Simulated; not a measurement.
# LiRh: properties at the relaxed cell

Aim: for LiRh, compare with the cell as listed and fit an equation of state.

Method: DFT PBEsol, scalar-relativistic, plane waves, PAW.

## (1) The starting structure

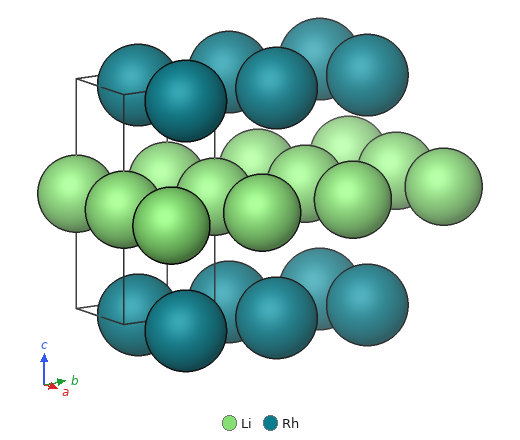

The starting structure, seen slightly off an axis (lithium green, rhodium blue). 2×3×1 cells are drawn. Atoms on the faces are drawn again on the opposite ones.

Coordinates:

```cif
data_structure
_symmetry_space_group_name_H-M 'P 1'
_symmetry_Int_Tables_number 1
_cell_length_a 2.6257
_cell_length_b 2.6257
_cell_length_c 4.3260
_cell_angle_alpha 90.000
_cell_angle_beta 90.000
_cell_angle_gamma 120.000
_cell_volume 25.83
loop_
_atom_site_label
_atom_site_type_symbol
_atom_site_fract_x
_atom_site_fract_y
_atom_site_fract_z
_atom_site_occupancy
Li1 Li 0.00000 0.00000 0.50000 1
Rh1 Rh 0.66667 0.33333 0.00000 1
```

It goes back to an entry of the Materials Project, which need not be the stable form.

This cell was relaxed beforehand with the same method: volume 12.91 Å³/atom, gap on the mesh none (metal).

## (2) The cell as listed, for comparison

The input, input.yaml:

```yaml
crystal:
  lattice:
    - [2.6523004602, 0.0, 0.0]
    - [-1.3261502301, 2.296959577, 0.0]
    - [0.0, 0.0, 4.32660441]
  atoms:
    - { symbol: Li, position: [0.0, 0.0, 0.5] }
    - { symbol: Rh, position: [0.66666667, 0.33333333, 0.0] }
basis:
  ecutwfc: 420
kpoints:
  mp_grid: { grid: [18, 18, 10] }
hamiltonian:
  xc: pbesol
scf:
  occupations: { method: gaussian, width: 0.1 }
output:
  forces: true
  stress: true
  eigenvalues: true
  populations: true
```

On the command line:

```console
dft run input.yaml --threads 1 --pin off --max-ram 2560MiB --backend cpu --events-out ev --progress --plain --runs-dir out
```

Standard output (excerpt; [...] marks lines left out):

```text
Warning: RAYON_NUM_THREADS=1 ignored (pool sized by the plan → 1); use --threads N
[...]
Pseudopotentials: kind: paw
Pseudopotential: Li, paw, valence charge 3, recommended cutoff 420 eV (normal), Li.paw
Pseudopotential: Rh, paw, valence charge 17, recommended cutoff 420 eV (normal), Rh.paw
Functional definition: PBEsol
[...]
Crystal: 2 atoms, lattice volume = 26.359 Å³
Basis set: ecut = 420 eV, 537 PW (Γ), exchange–correlation on 36×36×60 points (8 copies of the dense FFT grid, shifted against one another)
Bands: 14, of which v1, the nominal top of the filled ones, is band 10 counted from 1 (9 counted from 0)
Symmetry: 12 space group operations
Space group: P-6m2 (ITA 187), of the structure as read, at distance tolerance 3.0e-5 Å
k-points: 222 of 3240 (time reversal used)
[...]
SCF iter   1: F=—  HF=-6542.012292 eV  |F-HF|=—  |Δ(HF+E_count)|=         —  Δρ=8.42e-3  dr2=6.69e-3  ethr=1.77e-3  ⟨swp⟩=4.9  Hψ=14917  notcnv=0
[...]
SCF iter   6: F=-6542.010092 eV  HF=-6542.010092 eV  |F-HF|=3.17e-9  |Δ(HF+E_count)|=   7.99e-9  Δρ=5.56e-6  dr2=5.44e-9  ethr=2.99e-10  ⟨swp⟩=2.8  Hψ=11899  notcnv=0
the search or the solves at the SCF's close seem to have found levels that the self-consistency loop had missed (the run counts 1). By its estimate they hold under 1e-12 electrons; where the run keeps them, the occupations were computed again with them
[...]
SCF converged after 6 iterations
Free energy (F): -6542.010092 eV
[...]
E sigma→0 (E₀):  -6542.006886 eV
Entropy (-TS):   -0.006412 eV (-3.206 meV/atom)
Fermi energy:    12.258348 eV
[...]
--- Forces (eV/Å), atoms counted from 1 ---
  atom   1  Li    -0.00000000    -0.00000000     0.00000000
  atom   2  Rh     0.00000000    -0.00000000     0.00000000
[...]
--- Stress (GPa, compression-positive) ---
       -4.136338       0.000000       0.000000
        0.000000      -4.136338       0.000000
        0.000000       0.000000      -0.557293
  P = ⅓ Tr σ = -2.9433 GPa (-29.433 kbar)
--- Band table (eV; the first three rows and the last of 222) ---
  k-point 0: bands = ["-65.6655", "-33.3522", "-33.3381", "-33.3381", "-32.2495", "6.3113", "8.6843", "10.1885", "10.1885", "12.5564", "12.5564", "13.0517", "19.9287", "29.6605"]
[...]
--- Löwdin populations: 2 sites ---
  site symbol       q [e]
     0     Li      2.5127
     1     Rh     17.3186
  spilling = 0.008437 (of n_electrons = 20.000000)
```

Run time: 17 s. Hardware: 1 thread of Intel Xeon at 2.50GHz (Skylake/Cascade Lake), shared host; peak memory 0.41 GiB.

Site by site:

| atom | Löwdin electrons |
| --- | --- |
| Li1 | 2.51 |
| Rh2 | 17.32 |

The Löwdin counts miss 0.17 of the 20 electrons, which the atomic orbitals do not span, so they are no charges.

## (3) The cell scaled to 0.91 of its volume

The input, input.yaml:

```yaml
crystal:
  lattice:
    - [2.5619747533, 0.0, 0.0]
    - [-1.2809873766, 2.2187352202, 0.0]
    - [0.0, 0.0, 4.1347964798]
  atoms:
    - { symbol: Li, position: [0.0, 0.0, 0.5] }
    - { symbol: Rh, position: [0.6666666667, 0.3333333333, 0.0] }
basis:
  ecutwfc: 420
kpoints:
  mp_grid: { grid: [18, 18, 10] }
hamiltonian:
  xc: pbesol
scf:
  occupations: { method: gaussian, width: 0.1 }
output:
  forces: true
  stress: true
  eigenvalues: true
  write_density: true
  write_potential: true
  elf: true
  volumetric_format: npy
relax:
  adjacent_minimum: "off"
  f_tol: 0.01
  max_steps: 30
  cell: { stress_tol: 0.1, fix: [volume] }
```

On the command line:

```console
dft run input.yaml --threads 1 --pin off --max-ram 2560MiB --backend cpu --events-out ev --progress --plain --runs-dir out
```

Standard output (excerpt; [...] marks lines left out):

```text
Warning: RAYON_NUM_THREADS=1 ignored (pool sized by the plan → 1); use --threads N
[...]
[... 4 set-up lines as earlier in the session ...]
[...]
Crystal: 2 atoms, lattice volume = 23.504 Å³
Basis set: ecut = 420 eV, 463 PW (Γ), exchange–correlation on 36×36×60 points (8 copies of the dense FFT grid, shifted against one another)
Bands: 14, of which v1, the nominal top of the filled ones, is band 10 counted from 1 (9 counted from 0)
[... 1 set-up line as earlier in the session ...]
Space group: P-6m2 (ITA 187), of the structure as read, at distance tolerance 2.9e-5 Å
k-points: 222 of 3240 (time reversal used)
[...]
       12.979470       0.000000       0.000000
        0.000000      12.979470      -0.000000
        0.000000      -0.000000      12.978457
  P = ⅓ Tr σ = 12.9791 GPa (129.791 kbar)
--- Band table (eV; the first three rows and the last of 222) ---
  k-point 0: bands = ["-63.8670", "-31.5618", "-31.4279", "-31.4279", "-30.1269", "7.8411", "10.2265", "11.8605", "11.8605", "14.5859", "14.5859", "15.1713", "23.1874", "31.8191"]
[...]
--- Relaxed structure (3 steps of the walk, 3 accepted, 1 SCFs on fresh bases) ---
  F+E_penalty+E_count = -6541.93016086 eV   max|allowed force component| = 1.778e-17 eV/Å   (the final SCF, on the basis selected at the relaxed cell)
  cell:  # Å, volume = 23.5036 Å³
    - [2.571688644989973, -2.897689311798996e-11, 1.79065025216825e-19]
    - [-1.2858443224698917, 2.227147697199786, -8.953251260666815e-20]
    - [2.889948212683103e-19, -5.560064104973553e-33, 4.103619215114519]
  atoms:
    - { symbol: Li, position: [-2.775557561562892e-17, 9.25899248974387e-34, 0.5000000000000001] }
    - { symbol: Rh, position: [0.6666666666666667, 0.3333333333333334, 4.513898307157584e-35] }
```

Run time: 61 s. Hardware: 1 thread of Intel Xeon at 2.50GHz (Skylake/Cascade Lake), shared host; peak memory 0.42 GiB.

Step by step:

```csv
step,energy from step 1 (eV/cell),largest force component (eV/Å),pressure (GPa),volume (Å³)
1,0.0000,0.0000,13.74,23.50
2,-0.0017,0.0000,12.92,23.50
3,-0.0017,0.0000,12.98,23.50
4,-0.0018,0.0000,12.98,23.50
```

Step 1 is the start. Step 4 repeats the geometry before it on a plane-wave basis chosen anew for that cell, so its energy need not be comparable with the rows above.

|  | before | after | change |
| --- | --- | --- | --- |
| a (Å) | 2.562 | 2.572 | +0.4 % |
| b (Å) | 2.562 | 2.572 | +0.4 % |
| c (Å) | 4.135 | 4.104 | -0.8 % |
| volume (Å³/atom) | 11.75 | 11.75 | 0.0 % |
| shortest distance (Å) | 2.542 | 2.533 | -0.4 % |
| space group (0.01 Å) | P-6m2 | P-6m2 | same |

The run keeps the 12 symmetry operations of the start, so it could not have lowered the symmetry.

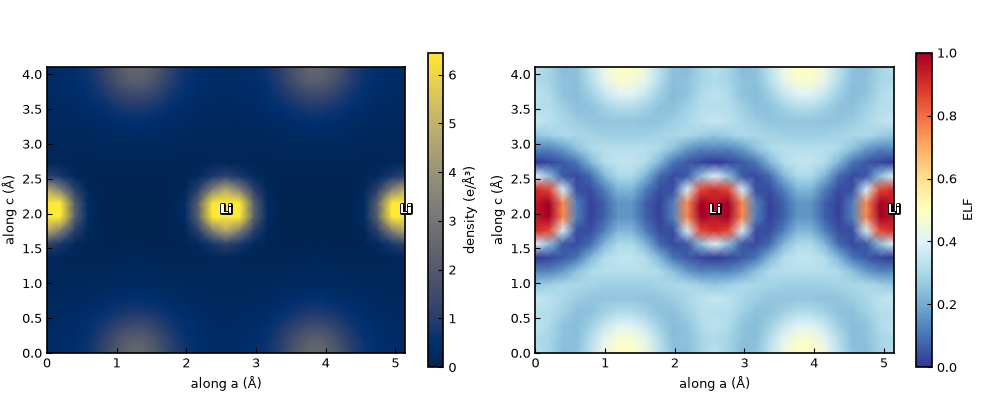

Density (left) and ELF (right) in a lattice plane of the grid's cell (edges 2.57 and 4.10 Å, at 0.000 of the third edge), which holds Li. Only atoms in the plane are labelled; the density scale stops at 6.45 e/Å³. Both are smooth fields of the valence electrons: close to the nuclei they are not physical.

(Continued in part 2 of 2.)
